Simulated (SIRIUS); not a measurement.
Input file:

```
{
  "control": {
    "processing_unit": "cpu",
    "std_evp_solver_name": "lapack",
    "gen_evp_solver_name": "lapack",
    "verbosity": 2,
    "print_forces": true,
    "ortho_rf": true,
    "use_second_variation": true,
    "rmt_max": 3.0,
    "num_bands_to_print": 24,
    "save_wf": true
  },
  "parameters": {
    "electronic_structure_method": "full_potential_lapwlo",
    "xc_functionals": ["XC_GGA_X_PBE_SOL", "XC_GGA_C_PBE_SOL"],
    "core_relativity": "dirac",
    "valence_relativity": "iora",
    "num_fv_states": 45,
    "smearing": "fermi_dirac",
    "smearing_width": 0.0018374661,
    "pw_cutoff": 26,
    "gk_cutoff": 5.0,
    "lmax_apw": 13,
    "lmax_rho": 8,
    "lmax_pot": 8,
    "num_mag_dims": 0,
    "auto_rmt": 0,
    "ngridk": [6, 6, 8],
    "shiftk": [0, 0, 0],
    "num_dft_iter": 80,
    "energy_tol": 1e-07,
    "density_tol": 1e-05,
    "use_symmetry": true
  },
  "settings": {"tol_ne": 1e-10},
  "iterative_solver": {"type": "exact"},
  "mixer": {"type": "anderson", "beta": 0.5, "max_history": 8},
  "unit_cell": {
    "lattice_vectors": [[8.9535223785, 0.0, 0.0], [0.0, 8.9535223785, 0.0], [0.0, 0.0, 6.0216122961]],
    "atom_types": ["O", "Sn"],
    "atom_files": {"O": "O.json", "Sn": "Sn.json"},
    "atoms": {
      "O": [[0.8071, 0.1929, 0.5], [0.6929, 0.6929, 0.0], [0.1929, 0.8071, 0.5], [0.3071, 0.3071, 0.0]],
      "Sn": [[0.5, 0.5, 0.5], [0.0, 0.0, 0.0]]
    }
  }
}
```

Command:

```sh
OMP_NUM_THREADS=1 sirius.scf --input=sirius_start.json --output=start.json
OMP_NUM_THREADS=1 sirius.scf --input=sirius.json --output=output.json --task=1
```

Below, planes, directions and counts refer to the conventional cell (a = 4.74 Å, b = 4.74 Å, c = 3.19 Å, α = 90.00°, β = 90.00°, γ = 90.00°).

Space group P4₂/mnm.

Method: Kohn-Sham DFT of a periodic cell, PBEsol, all-electron FP-LAPW (SIRIUS 7.12.0).

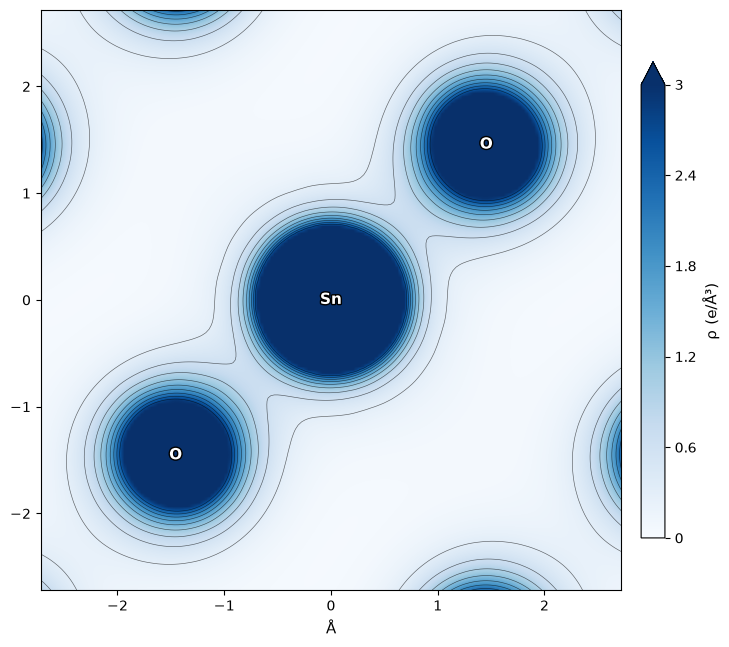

SnO2. Electron density on the (001) plane of the conventional cell.

Question: Describe what can be read from this map.

Answer:
- The plane passes through Sn and O nuclei.
- Sn–O (2.06 Å): the density is about 0.68 e/Å³ at the midpoint.
- Between the atoms the lowest density in this plane is 0.03 e/Å³.

Question: Does the calculation make it a metal, or give it a gap?

Answer: It is gapped, with a Kohn–Sham gap of 1.2 eV on the k-point mesh, an upper bound to the gap of this method.

A run of the PBEsol single point behind this (6 atoms in its input) took 17 min of wall time on one thread of Intel Xeon 6975P-C (Granite Rapids). The host was shared with other jobs.
